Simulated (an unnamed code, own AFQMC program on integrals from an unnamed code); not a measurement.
**GeH4O (singlet): AFQMC on the coupled-cluster ladder at distance Ge1–O2 = 6.210 Å, 6-31G**

Aim: compute GeH4O (singlet) with auxiliary-field quantum Monte Carlo on the same integrals as coupled cluster, and set the energies side by side.

Method: 6-31G, frozen cores; program: unnamed code, Gaussian basis, and an in-house AFQMC program on its integrals; all values are calculated.

Plan: PBE (unrestricted); r2SCAN (unrestricted); PBE0 (unrestricted); B3LYP (unrestricted); wB97M-V (unrestricted); B2PLYP (unrestricted); CCSD(T) on RHF; CCSDT(Q) on RHF; Phaseless AFQMC, CISD trial on RHF; UHF; CCSD(T) on UHF; CCSDT(Q) on UHF; Phaseless AFQMC, CISD trial on UHF.

### 1 What is computed

The geometry derives from a PBE0/def2-TZVP stationary point (not a proven minimum). One bond is set to the value named and the two fragments are kept rigid. No spin-orbit coupling is included. The filled d shell of Ge may be among the frozen orbitals whatever the setting's name suggests; the logs give the count.

6 atoms, charge 0, spin multiplicity 1.

Atoms are counted from 1 here; the program's logs count them from 0.

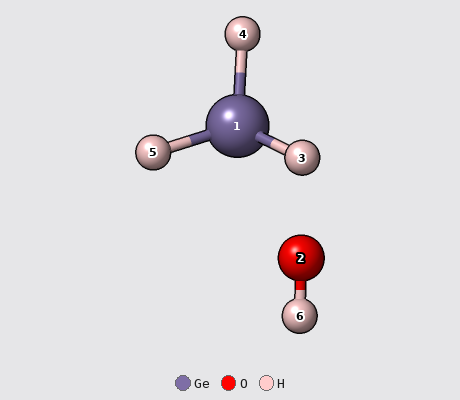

The geometry (germanium purple, oxygen red, hydrogen pink); atoms are numbered from 1 in the order of the file.

### 2 PBE (unrestricted)

Contents of in.yaml:

```yaml
crystal:
  periodic: [false, false, false]
  atoms:
    - {symbol: Ge, position_ang: [0.000000, -0.064987, 1.126316]}
    - {symbol: O, position_ang: [0.000000, 0.342498, -5.070301]}
    - {symbol: H, position_ang: [1.259685, -0.813453, 1.603738]}
    - {symbol: H, position_ang: [0.000000, 1.390372, 1.601190]}
    - {symbol: H, position_ang: [-1.259685, -0.813454, 1.603738]}
    - {symbol: H, position_ang: [0.000000, -0.516617, -5.497008]}
basis:
  gaussian: {orbitals: 6-31G}
magnetization: {spin_polarized: true, initial_magnetization: 0}
hamiltonian: {xc: {name: PBE}}
output: {orbitals: {seedname: orbitals}}
```

Command:

```sh
$ dft run in.yaml --threads 1 --pin off --events-out ev --progress --plain --max-ram 1382MiB
```

Output:

```text
Functional definition: PBE
  name "PBE"
  cite "Perdew, Burke & Ernzerhof, Phys. Rev. Lett. 77, 3865 (1996) doi:10.1103/PhysRevLett.77.3865"
  parent pbe
  parameter kappa = 0.804
  parameter beta = 0.06672455060314922
  exchange = pbe_x(kappa = kappa, mu = beta*pi^2/3)
  correlation = pbe_c(beta = beta)
453 factors; integrals over basis functions are off by at most 4.9e-4 eV
mean field evaluation 1: about -58588.9065 eV, gradient 5.1e1 eV
mean field evaluation 2: about -58253.9167 eV, gradient 1.1e2 eV
mean field evaluation 4: about -58595.1244 eV, gradient 2.8e1 eV
mean field evaluation 8: about -58595.1124 eV, gradient 2.8e1 eV
mean field evaluation 16: about -58603.6025 eV, gradient 7.5e-6 eV
mean field evaluation 32: about -58604.5060 eV, gradient 2.0e-5 eV
mean field evaluation 64: about -58602.4520 eV, gradient 1.0e1 eV
mean field evaluation 96: about -58604.4865 eV, gradient 4.6e-2 eV
mean field evaluation 128: about -58604.4676 eV, gradient 2.4e0 eV
mean field evaluation 160: about -58604.5060 eV, gradient 1.0e-6 eV
mean field -58604.50597463 eV, -2153.6758710068 hartree, gradient 1.0e-6 eV, S^2 0.951110; 12 other end points of the search recorded, 0 dependent functions left out
reference -58604.50601908 eV, -2153.6758726402 hartree; 22, 22 occupied and 24, 24 virtual orbitals, 453 factors
Total energy: -58604.50601908 eV, -2153.6758726402 hartree
```

Run time: 13 s. Hardware: 1 thread of Arm Neoverse V2, shared host.

From the report: ⟨S²⟩ of the determinant 0.951 (pure singlet: 0.00). The determinant is far from a pure spin state, so its energy mixes those of several spin states (harmless only where they are near-degenerate, as at dissociation).

### 3 r2SCAN (unrestricted)

in.yaml: that of step 2 with these lines changed.

```diff
@@ -12,3 +12,2 @@
 magnetization: {spin_polarized: true, initial_magnetization: 0}
-hamiltonian: {xc: {name: PBE}}
-output: {orbitals: {seedname: orbitals}}
+hamiltonian: {xc: {name: r2SCAN}}
```

The command is unchanged.

Output (excerpt; [...] marks lines left out):

```text
Functional definition: r2SCAN
  name "r2SCAN"
  cite "Furness, Kaplan, Ning, Perdew & Sun, J. Phys. Chem. Lett. 11, 8208 (2020) doi:10.1021/acs.jpclett.0c02405"
  cite "Furness, Kaplan, Ning, Perdew & Sun, J. Phys. Chem. Lett. 11, 9248 (2020) doi:10.1021/acs.jpclett.0c03077"
  parent r2scan
[...]
453 factors; integrals over basis functions are off by at most 4.9e-4 eV
[...]
mean field -58614.13942420 eV, -2154.0298937485 hartree, gradient 2.6e-6 eV, S^2 1.003195; 9 other end points of the search recorded, 0 dependent functions left out
reference -58614.13943980 eV, -2154.0298943218 hartree; 22, 22 occupied and 24, 24 virtual orbitals, 453 factors
Total energy: -58614.13943980 eV, -2154.0298943218 hartree
```

It took 30 s on 1 thread of Arm Neoverse V2, shared host.

From the report: ⟨S²⟩ of the determinant 1.003 (pure singlet: 0.00). The determinant is far from a pure spin state, so its energy mixes those of several spin states (harmless only where they are near-degenerate, as at dissociation).

### 4 PBE0 (unrestricted)

in.yaml: that of step 3 with these lines changed.

```diff
@@ -12,2 +12,3 @@
 magnetization: {spin_polarized: true, initial_magnetization: 0}
-hamiltonian: {xc: {name: r2SCAN}}
+hamiltonian: {xc: {name: PBE0}}
+output: {orbitals: {seedname: orbitals}}
```

Same command.

Output (excerpt; [...] marks lines left out):

```text
Functional definition: PBE0
  name "PBE0"
  cite "Adamo & Barone, J. Chem. Phys. 110, 6158 (1999) doi:10.1063/1.478522"
  cite "Perdew, Burke & Ernzerhof, Phys. Rev. Lett. 77, 3865 (1996) doi:10.1103/PhysRevLett.77.3865"
  parent pbe
[...]
453 factors; integrals over basis functions are off by at most 4.9e-4 eV
[...]
mean field -58606.39955297 eV, -2153.7454587274 hartree, gradient 1.4e-6 eV, S^2 1.002400; 4 other end points of the search recorded, 0 dependent functions left out
reference -58606.39958650 eV, -2153.7454599595 hartree; 22, 22 occupied and 24, 24 virtual orbitals, 453 factors
Total energy: -58606.39958650 eV, -2153.7454599595 hartree
```

Run time: 6 s. Hardware: 1 thread of Arm Neoverse V2, shared host.

From the report: ⟨S²⟩ of the determinant 1.002 (pure singlet: 0.00). The determinant is far from a pure spin state, so its energy mixes those of several spin states (harmless only where they are near-degenerate, as at dissociation).

### 5 B3LYP (unrestricted)

in.yaml: that of step 4 with these lines changed.

```diff
@@ -12,3 +12,2 @@
 magnetization: {spin_polarized: true, initial_magnetization: 0}
-hamiltonian: {xc: {name: PBE0}}
-output: {orbitals: {seedname: orbitals}}
+hamiltonian: {xc: {name: B3LYP}}
```

The command is unchanged.

Output (excerpt; [...] marks lines left out):

```text
Functional definition: B3LYP
  name "B3LYP"
  cite "Stephens, Devlin, Chabalowski & Frisch, J. Phys. Chem. 98, 11623 (1994) doi:10.1021/j100096a001"
  cite "Becke, Phys. Rev. A 38, 3098 (1988) doi:10.1103/PhysRevA.38.3098"
  cite "Lee, Yang & Parr, Phys. Rev. B 37, 785 (1988) doi:10.1103/PhysRevB.37.785"
  cite "Vosko, Wilk & Nusair, Can. J. Phys. 58, 1200 (1980) doi:10.1139/p80-159"
[...]
453 factors; integrals over basis functions are off by at most 4.9e-4 eV
[...]
mean field -58617.21393965 eV, -2154.1428801075 hartree, gradient 4.1e-6 eV, S^2 1.001604; 4 other end points of the search recorded, 0 dependent functions left out
reference -58617.21420239 eV, -2154.1428897628 hartree; 22, 22 occupied and 24, 24 virtual orbitals, 453 factors
Total energy: -58617.21420239 eV, -2154.1428897628 hartree
```

It took 6 s on 1 thread of Arm Neoverse V2, shared host.

From the report: ⟨S²⟩ of the determinant 1.002 (pure singlet: 0.00). The determinant is far from a pure spin state, so its energy mixes those of several spin states (harmless only where they are near-degenerate, as at dissociation).

### 6 wB97M-V (unrestricted)

in.yaml: that of step 5 with these lines changed.

```diff
@@ -12,2 +12,3 @@
 magnetization: {spin_polarized: true, initial_magnetization: 0}
-hamiltonian: {xc: {name: B3LYP}}
+hamiltonian: {xc: {name: wB97M-V}}
+output: {orbitals: {seedname: orbitals}}
```

Same command.

Output (excerpt; [...] marks lines left out):

```text
Functional definition: wB97M-V
  name "wB97M-V"
  cite "Mardirossian & Head-Gordon, J. Chem. Phys. 144, 214110 (2016) doi:10.1063/1.4952647"
  cite "Becke, J. Chem. Phys. 107, 8554 (1997) doi:10.1063/1.475007"
  cite "Vydrov & Van Voorhis, J. Chem. Phys. 133, 244103 (2010) doi:10.1063/1.3521275"
  # Of w^i u^j: cxij and so on, Table III.
[...]
  gx(w, u) = 1 - cx + cx01*u + cx10*w
  gss(w, u) = css00 + css04*u^4 + css10*w + css20*w^2 + css43*w^4*u^3
  gos(w, u) = cos00 + cos10*w + (cos20 + cos21*u)*w^2 + (cos60 + cos61*u)*w^6
[...]
      + integral(e_c_pw_mod_opposite_spin*gos(b97_w_opposite, b97_u_opposite)) + vv10(b, c)
453 factors; integrals over basis functions are off by at most 4.9e-4 eV
155 factors; integrals over basis functions are off by at most 8.1e-6 eV
[...]
mean field -58611.51827204 eV, -2153.9335681836 hartree, gradient 5.7e-6 eV, S^2 1.002170; 3 other end points of the search recorded, 0 dependent functions left out
reference -58611.51831872 eV, -2153.9335698990 hartree; 22, 22 occupied and 24, 24 virtual orbitals, 453 factors
Total energy: -58611.51831872 eV, -2153.9335698990 hartree
```

Run time: 32 s. Hardware: 1 thread of Arm Neoverse V2, shared host; peak memory 0.25 GiB.

From the report: ⟨S²⟩ of the determinant 1.002 (pure singlet: 0.00). The determinant is far from a pure spin state, so its energy mixes those of several spin states (harmless only where they are near-degenerate, as at dissociation).

### 7 B2PLYP (unrestricted)

in.yaml: that of step 6 with these lines changed.

```diff
@@ -12,3 +12,3 @@
 magnetization: {spin_polarized: true, initial_magnetization: 0}
-hamiltonian: {xc: {name: wB97M-V}}
-output: {orbitals: {seedname: orbitals}}
+hamiltonian: {xc: {name: B2PLYP}}
+correlation: {electrons: outside_noble_gas}
```

Launched as before.

Output (excerpt; [...] marks lines left out):

```text
Functional definition: B2PLYP
  name "B2PLYP"
  cite "Grimme, J. Chem. Phys. 124, 034108 (2006) doi:10.1063/1.2148954"
  cite "Becke, Phys. Rev. A 38, 3098 (1988) doi:10.1103/PhysRevA.38.3098"
  cite "Lee, Yang & Parr, Phys. Rev. B 37, 785 (1988) doi:10.1103/PhysRevB.37.785"
[...]
453 factors; integrals over basis functions are off by at most 4.9e-4 eV
[...]
mean field -58600.40372033 eV, -2153.5251159419 hartree, gradient 6.4e-10 eV, S^2 1.002921; 4 other end points of the search recorded, 0 dependent functions left out
15 core orbitals not correlated: weight in the atoms' cores, before any rotation towards them, 0.997 or more for the frozen orbitals, at most 0.001 for the correlated occupied ones
reference -58600.40388592 eV, -2153.5251220270 hartree; 7, 7 occupied and 24, 24 virtual orbitals, 453 factors
second order -4.61305330 eV of doubles, -0.00000000 eV of singles
Total energy: -58601.64941031 eV, -2153.5708942041 hartree
```

Wall time 12 s (1 thread of Arm Neoverse V2, shared host).

From the report: ⟨S²⟩ of the determinant 1.003 (pure singlet: 0.00). The determinant is far from a pure spin state, so its energy mixes those of several spin states (harmless only where they are near-degenerate, as at dissociation).

### 8 CCSD(T) on RHF

in.yaml: that of step 7 with these lines changed.

```diff
@@ -11,4 +11,3 @@
   gaussian: {orbitals: 6-31G}
-magnetization: {spin_polarized: true, initial_magnetization: 0}
-hamiltonian: {xc: {name: B2PLYP}}
-correlation: {electrons: outside_noble_gas}
+magnetization: {spin_polarized: false}
+correlation: {method: ccsd_t, electrons: outside_noble_gas, hamiltonian_folder: ham}
```

The command is unchanged.

Output (excerpt; [...] marks lines left out):

```text
Functional definition: HF
  name "HF"
  cite "Fock, Z. Phys. 61, 126 (1930) doi:10.1007/BF01340294"
  parent pbe
[...]
453 factors; integrals over basis functions are off by at most 4.9e-4 eV
[...]
mean field -58555.07168789 eV, -2151.8591944768 hartree, gradient 1.2e-6 eV, S^2 0.000000; 9 other end points of the search recorded, 0 dependent functions left out; unrestricted orbitals would lower it
[...]
determinant -58555.07168789 eV, -2151.8591944768 hartree, with singles and doubles -58563.47306534 eV, -2152.1679394033 hartree
determinant -58554.99746827 eV, -2151.8564669561 hartree, with singles and doubles -58563.42422831 eV, -2152.1661446756 hartree
determinant -58549.03312751 eV, -2151.6372814759 hartree, with no singles and doubles
determinant -58555.07168789 eV, -2151.8591944768 hartree, with singles and doubles -58564.93038645 eV, -2152.2214949664 hartree
determinant -58554.99746827 eV, -2151.8564669561 hartree, with singles and doubles -58564.92994475 eV, -2152.2214787345 hartree
[...]
unrestricted determinant -58560.92087601 eV, -2152.0741481754 hartree, S^2 1.0073
15 core orbitals not correlated: weight in the atoms' cores, before any rotation towards them, 0.999 or more for the frozen orbitals, at most 0.001 for the correlated occupied ones
reference -58555.07168789 eV, -2151.8591944768 hartree; 7, 7 occupied and 24, 24 virtual orbitals, 453 factors
second order -10.81592764 eV of doubles, -0.00000000 eV of singles
cycle   1  -6.40279318 eV  change    -1.5e0 eV  update   1.5e-1
[...]
cycle  22  -9.85869953 eV  change    1.7e-6 eV  update   1.9e-6
perturbative correction -2.02219513 eV, -0.0743143002 hartree
WARN: the results are in doubt because among natural orbitals full CI differs from the method by +0.405 eV
Total energy: -58566.95258254 eV, -2152.2958093022 hartree
In doubt: among natural orbitals full CI differs from the method by +0.405 eV
```

Run time: 10 s. Hardware: 1 thread of Arm Neoverse V2, shared host.

From the report: correlation -11.8809 eV; T1 0.104; largest double amplitude 1.04. The program marks this result as in doubt; its last lines say why.

This run also writes the integrals to the folder ham.

### 9 CCSDT(Q) on RHF

in.yaml: that of step 8 with these lines changed.

```diff
@@ -12,2 +12,2 @@
 magnetization: {spin_polarized: false}
-correlation: {method: ccsd_t, electrons: outside_noble_gas, hamiltonian_folder: ham}
+correlation: {method: ccsdt_q, electrons: outside_noble_gas}
```

The command is unchanged.

Output (excerpt; [...] marks lines left out):

```text
Functional definition: HF
  name "HF"
  cite "Fock, Z. Phys. 61, 126 (1930) doi:10.1007/BF01340294"
  parent pbe
[...]
770 factors; integrals over basis functions are off by at most 1.2e-7 eV
[...]
mean field -58555.07197537 eV, -2151.8592050417 hartree, gradient 1.8e-6 eV, S^2 0.000000; 9 other end points of the search recorded, 0 dependent functions left out; unrestricted orbitals would lower it
[...]
determinant -58555.07197537 eV, -2151.8592050417 hartree, with singles and doubles -58563.47343647 eV, -2152.1679530422 hartree
determinant -58554.99775385 eV, -2151.8564774508 hartree, with singles and doubles -58563.42459923 eV, -2152.1661583068 hartree
determinant -58549.03339711 eV, -2151.6372913836 hartree, with no singles and doubles
determinant -58555.07197537 eV, -2151.8592050417 hartree, with singles and doubles -58564.93075964 eV, -2152.2215086808 hartree
determinant -58554.99775385 eV, -2151.8564774508 hartree, with singles and doubles -58564.93030035 eV, -2152.2214918025 hartree
[...]
unrestricted determinant -58560.92118696 eV, -2152.0741596027 hartree, S^2 1.0073
15 core orbitals not correlated: weight in the atoms' cores, before any rotation towards them, 0.999 or more for the frozen orbitals, at most 0.001 for the correlated occupied ones
reference -58555.07197537 eV, -2151.8592050417 hartree; 7, 7 occupied and 24, 24 virtual orbitals, 770 factors
second order -10.81612663 eV of doubles, -0.00000000 eV of singles
cycle   1  -6.40289551 eV  change    -1.5e0 eV  update   1.5e-1
[...]
cycle  28  -10.41258893 eV  change    2.1e-7 eV  update   1.8e-7
perturbative correction -0.02838602 eV, -0.0010431669 hartree
WARN: these amplitudes may be one of several solutions (largest doubles amplitude 1.16, level shift 12.81 eV)
Total energy: -58565.51295032 eV, -2152.2429037938 hartree
```

It took 24 s on 1 thread of Arm Neoverse V2, shared host.

From the report: correlation -10.4410 eV; T1 0.113; largest double amplitude 1.16. The report flags that the cluster equations may have other roots.

### 10 Phaseless AFQMC, CISD trial on RHF

It reads the integrals that the CCSD(T) run on this determinant wrote.

Command:

```sh
$ afqmc ham --method phaseless --trial cisd --walkers 60 --populations 1 --least-time 40 --time-step 0.005 --steps-per-block 50 --equilibration-blocks 40 --max-blocks 300 --target-error 0.0009 --factor-cut 1e-05 --seed 7393 --release-times 0.24,0.51,0.99,1.62,2.4 --release-step 0.03 --release-every 4 --taylor-order 6
```

Output:

```text
orbitals 31  electrons 7 7  factors 217 of 453
reference energy -2151.85919448 Eh
CCSD correlation -0.36230039 Eh in 33 cycles, weight of the determinant in the CISD state 0.4487
energy of the start -2152.221495 Eh
 block  time / (1/Eh)  mean weight  energy / Eh
     1     0.250  1.0010  -2152.213771
     2     0.500  1.0001  -2152.210611
     3     0.750  0.9992  -2152.211082
     4     1.000  1.0006  -2152.211078
     5     1.250  1.0006  -2152.210785
     6     1.500  1.0004  -2152.224623
     7     1.750  0.9982  -2152.216693
     8     2.000  0.9984  -2152.225898
     9     2.250  0.9994  -2152.217437
    10     2.500  1.0007  -2152.221388
    17     4.250  1.0007  -2152.225394
    25     6.250  0.9826  -2152.220714
    33     8.250  1.0005  -2152.255093
    41    10.250  1.0008  -2152.242437
    49    12.250  1.0000  -2152.230765
    57    14.250  1.0000  -2152.209103
    65    16.250  0.9995  -2152.259595
    73    18.250  0.9986  -2152.221638
    81    20.250  0.9967  -2152.216768
    89    22.250  0.9997  -2152.211112
    97    24.250  0.9994  -2152.222107
   105    26.250  0.9925  -2152.160420
   113    28.250  0.9998  -2152.241018
   121    30.250  1.0022  -2152.252869
   129    32.250  1.0009  -2152.265014
   137    34.250  1.0000  -2152.231416
   145    36.250  1.0020  -2152.208423
   153    38.250  1.0032  -2152.244755
   161    40.250  1.0009  -2152.245706
   169    42.250  1.0033  -2152.282455
   177    44.250  0.9959  -2152.239066
   185    46.250  1.0013  -2152.256636
   193    48.250  0.9992  -2152.219004
   201    50.250  0.9984  -2152.178950
   209    52.250  0.9990  -2152.247892
   217    54.250  1.0013  -2152.205045
   225    56.250  1.0005  -2152.254404
   233    58.250  1.0007  -2152.271928
   241    60.250  1.0007  -2152.255216
   249    62.250  1.0009  -2152.201852
   257    64.250  0.9998  -2152.208625
   265    66.250  0.9993  -2152.237123
   273    68.250  0.9999  -2152.201074
   281    70.250  0.9982  -2152.297763
   289    72.250  1.0003  -2152.208820
   297    74.250  1.0012  -2152.220698
   305    76.250  0.9988  -2152.189071
   313    78.250  1.0027  -2152.222243
   321    80.250  1.0016  -2152.214418
   329    82.250  0.9992  -2152.122094
   337    84.250  0.9886  -2152.135635
blocks merged  error / Eh  count
     1  0.001766  300
     2  0.002106  150
     4  0.002439  75
     8  0.002865  37
    16  0.003204  18
    32  0.003311  9
released: time / (1/Eh)  energy / Eh  error  mean overlap
  0.24  -2152.230593  0.002578  1.0017
  0.51  -2152.227399  0.002572  1.0013
  0.99  -2152.227029  0.003112  0.9919
  1.62  -2152.228650  0.004056  0.9850
  2.40  -2152.229416  0.003685  0.9690
energy -2152.228790 +/- 0.003204 Eh
```

Energy -58565.1289 ± 0.0872 eV. The run doesn't count as converged. Caveats: constraint bias not in the error; error above the target; large difference.

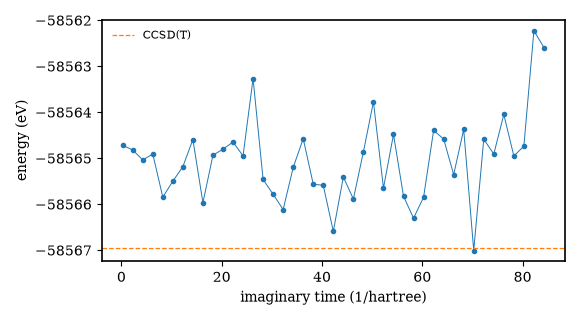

Block energies along the walk.

### 11 UHF

in.yaml: that of step 9 with these lines changed.

```diff
@@ -11,3 +11,4 @@
   gaussian: {orbitals: 6-31G}
-magnetization: {spin_polarized: false}
-correlation: {method: ccsdt_q, electrons: outside_noble_gas}
+magnetization: {spin_polarized: true, initial_magnetization: 0}
+hamiltonian: {xc: hf}
+output: {orbitals: {seedname: orbitals}}
```

Command:

```sh
$ dft run in.yaml --threads 1 --pin off --events-out ev --progress --plain --max-ram 1382MiB
```

Output (excerpt; [...] marks lines left out):

```text
Functional definition: HF
  name "HF"
  cite "Fock, Z. Phys. 61, 126 (1930) doi:10.1007/BF01340294"
  parent pbe
[...]
453 factors; integrals over basis functions are off by at most 4.9e-4 eV
[...]
mean field -58560.92087973 eV, -2152.0741483123 hartree, gradient 1.4e-6 eV, S^2 1.007304; 3 other end points of the search recorded, 0 dependent functions left out
reference -58560.92087973 eV, -2152.0741483123 hartree; 22, 22 occupied and 24, 24 virtual orbitals, 453 factors
Total energy: -58560.92087973 eV, -2152.0741483123 hartree
```

Wall time 2.4 s (1 thread of Arm Neoverse V2, shared host).

From the report: ⟨S²⟩ of the determinant 1.007 (pure singlet: 0.00). The determinant is far from a pure spin state, so its energy mixes those of several spin states (harmless only where they are near-degenerate, as at dissociation).

[end of part 1 of 2]
